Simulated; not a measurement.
Single-point calculation, with input and output: CH4OSSi

The run: single-point calculation of CH4OSSi. Method and program: RKS B2PLYP (frozen core)/def2-TZVPP.

The geometry comes from this level: PBE0-D4/def2-TZVP.

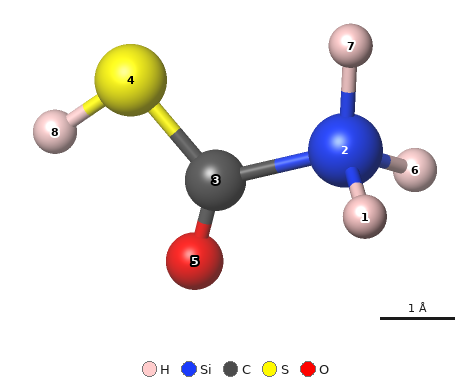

*The input geometry (ball-and-stick view, seen at a tilt; atoms are numbered from 1 in the order of the input).*

**Summary**

- outcome: converged
- total energy: −21854.6652 eV
- mean-field energy: −21848.3904 eV
- SCF solution under orbital rotations: stable
- hardware: 8 threads of AMD EPYC, 31 GiB of memory available, shared host
- wall time: 0.7 s (CPU time 4.6 s)
- peak memory: 0.54 GiB

**Input**
```yaml
crystal:
  periodic: [false, false, false]
  atoms:
    - {symbol: H, position_ang: [1.295081, 1.302208, 0.848156]}
    - {symbol: Si, position_ang: [0.651087, 1.035634, -0.459506]}
    - {symbol: C, position_ang: [-1.008997, 0.125446, -0.098773]}
    - {symbol: S, position_ang: [-2.473891, 0.954171, -0.694277]}
    - {symbol: O, position_ang: [-1.034620, -0.923545, 0.485995]}
    - {symbol: H, position_ang: [1.481892, 0.119317, -1.275568]}
    - {symbol: H, position_ang: [0.389342, 2.301731, -1.187882]}
    - {symbol: H, position_ang: [-3.333133, 0.018356, -0.248329]}
basis:
  gaussian: {orbitals: def2-TZVPP}
hamiltonian: {xc: {name: B2PLYP}}
```

Launch command:
```bash
dft run in.yaml --threads 8 --pin off --events-out ev --progress --plain --max-ram 19148MiB
```

**What the program printed**
```
Functional definition: B2PLYP
  name "B2PLYP"
  cite "Grimme, J. Chem. Phys. 124, 034108 (2006) doi:10.1063/1.2148954"
  cite "Becke, Phys. Rev. A 38, 3098 (1988) doi:10.1103/PhysRevA.38.3098"
  cite "Lee, Yang & Parr, Phys. Rev. B 37, 785 (1988) doi:10.1103/PhysRevB.37.785"
  parameter a = 0.53
  parameter c = 0.27
  exchange = (1 - a)*b88_x + a*exact_x
  correlation = (1 - c)*lyp_c + c*(mp2_os + mp2_ss)
1188 factors; integrals over basis functions are off by at most 7.9e-4 eV
mean field evaluation 1: about -21844.5994 eV, gradient 4.3e1 eV
mean field evaluation 2: about -21844.7584 eV, gradient 4.3e1 eV
mean field evaluation 4: about -21848.2902 eV, gradient 5.9e0 eV
mean field evaluation 8: about -21848.3879 eV, gradient 7.7e-1 eV
mean field evaluation 16: about -21848.3902 eV, gradient 1.5e-4 eV
mean field -21848.39018685 eV, -802.9135299959 hartree, gradient 5.9e-6 eV, S^2 0.000000; 0 other end points of the search recorded, 0 dependent functions left out
12 core orbitals not correlated: weight in the atoms' cores, before any rotation towards them, 1.000 or more for the frozen orbitals, at most 0.000 for the correlated occupied ones
reference -21848.39035185 eV, -802.9135360596 hartree; 12, 12 occupied and 178, 178 virtual orbitals, 1188 factors
second order -23.24020488 eV of doubles, -0.00000000 eV of singles
Total energy: -21854.66520717 eV, -803.1441327393 hartree
```
